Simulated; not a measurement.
# Constant-energy maps of Ta(100)

A slab of Ta (space group Im3̄m) with (100) faces, 8 atomic planes thick (a = 3.303 Å in the plane). Each panel shows, at one energy, how strongly the states near the surface fill the zone, whose edge is drawn. Taken from a PBE calculation by the program (a plane-wave cutoff of 420 eV and 12 × 12 × 1 k-points). Energies count from the Fermi level.

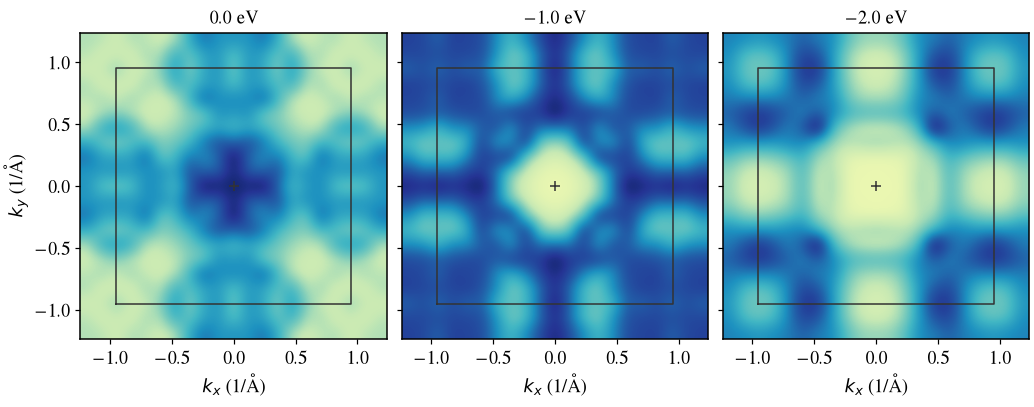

The weight is largest around Γ for 0.0 eV, 0.6 1/Å from Γ for −1.0 eV and 0.7 1/Å from Γ for −2.0 eV.

The maps come from a grid 0.12 1/Å apart, with levels 300 meV wide and colours smoothed between the points, so contours are blurred, and faint weight can be the tail of states at nearby energies. In so thin a slab bulk bands come out as separate lines too, which shift with the thickness. Dark means much weight, and each panel has its own colour scale. The run has no spin–orbit coupling, which matters for Ta.

Measured cost of the runs behind these results (PBE, Ta, 8 atoms, k-mesh 12×12×1, cutoff 420 eV), all on 4 threads of Arm Neoverse V2, shared host:

| run | wall time |
| --- | --- |
| SCF, states at listed k-points, fields at the nuclei and DOS | 18 s |
| SCF and states at listed k-points | 20 s |
